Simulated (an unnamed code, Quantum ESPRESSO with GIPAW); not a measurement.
# Polymorphs of LaF3 and their 19F parameters

All values are calculated: GIPAW with PBEsol, plane-wave PAW files from pslibrary 1.0.0 recipes, without spin-orbit coupling (Quantum ESPRESSO with GIPAW, a patched development version). Reference lines, from the same functional and files: 19F bound to cations with low empty d or f shells (Ca, Sc, Ti, La and kin; for O also their heavier kin), which semilocal functionals deshield too much: δ = (44.2 − σ) / 1.409, zero at CFCl3, fitted to 5 measured values, from CaF2, LaF3 and ScF3, with a scatter of 5.3 ppm r.m.s., on σ without the shape term. Kinds of site that fitted badly were split off after the misses were seen, so the scatter is that of the points kept. Spans are on the shift scale, from tensors without the shape term.

Some cells are computed entries of the Materials Project and may be hypothetical forms.

2 structures of LaF3 from crystal databases, some of which may be hypothetical or stable only far from ambient conditions:

```csv
form,space group,atoms in the primitive cell,its edges (Å),geometry,F sites
A,P-3c1 (Fluocerite-(La)),24,"7.19, 7.19, 7.37",atoms relaxed,bound to La3 (4 atoms); bound to La3 (2 atoms); bound to La4 (12 atoms)
B,Fm-3m,4,"4.08, 4.08, 4.08",atoms and cell relaxed,bound to La4 (2 atoms); bound to La6 (1 atom)
```

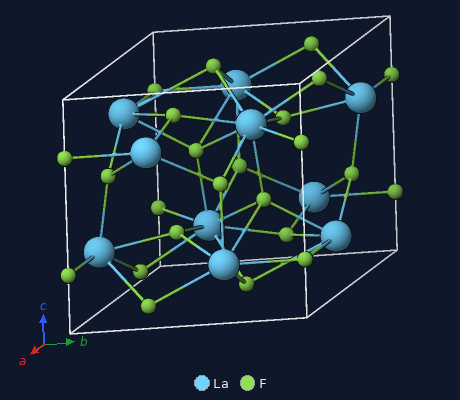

Form A (lanthanum blue, fluorine green). Some periodic images of atoms are drawn too.

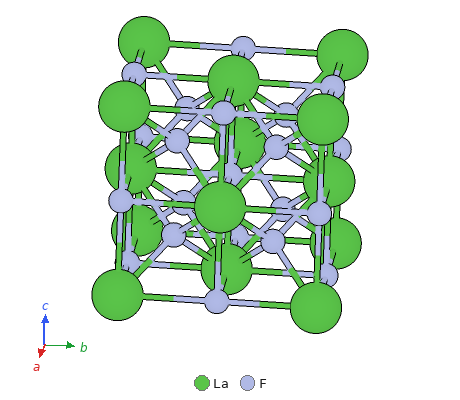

Form B (lanthanum green, fluorine light blue). Some periodic images of atoms are drawn too.

One of them gives these 19F lines:

```csv
δ_iso (ppm),relative area,span (ppm)
24.0,2,111.4
10.8,1,96.8
-19.1,6,140.1
```

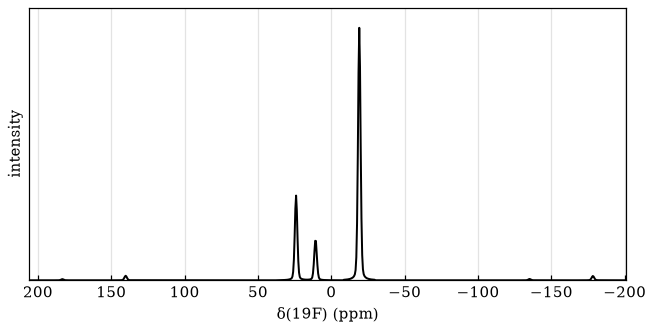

Simulated spectrum: 19F MAS at 60 kHz, 9.4 T (376.7 MHz), lines broadened by 2 ppm; rigid lattice, with dipolar and J couplings left out. Lines over 1.5 % of the strongest (ppm: area): 140.2: 0.02, 24.0: 0.34, 10.8: 0.17, -19.1: 1.00, -178.3: 0.02.

**Question.** Which form is it?

Form A (P-3c1). The calculated lines of all forms:

```csv
form,δ_iso (ppm),relative area,span (ppm)
A,24.0,2,111.4
A,10.8,1,96.8
A,-19.1,6,140.1
B,13.6,2,0.0
B,-44.3,1,0.0
```

What tells it apart: from B, the number of sites (3 against 2).

Measured cost of this study's runs, whether or not they are used above (PBEsol, LaF3), on shared hosts:

| program | run | atoms | k-mesh | cutoff | hardware | wall time |
| --- | --- | --- | --- | --- | --- | --- |
| unnamed code | SCF and fields at the nuclei | 4 | 5×5×5 | 420 eV | 4 threads of Intel Xeon Platinum 8259CL at 2.50GHz (Skylake/Cascade Lake) | 1.4 s |
| unnamed code | SCF and fields at the nuclei | 24 | 3×3×3 | 420 eV | 8 threads of Arm Neoverse V2 | 3 s |

Each time is that of one step. Some steps read the files of earlier runs, which need not all be listed here.

[Logs are printed without paths, hosts, clocks, repeated set-up lines and the standing remarks that a program may print on its own settings, such as how far it seeks lower states.]

[Hosts, paths, dates, database ids (printed as entryN), source tags and the programs' standing remarks are cut or masked in the printed files.]

[This study's Quantum ESPRESSO runs used a patched development version (8.0dev).]
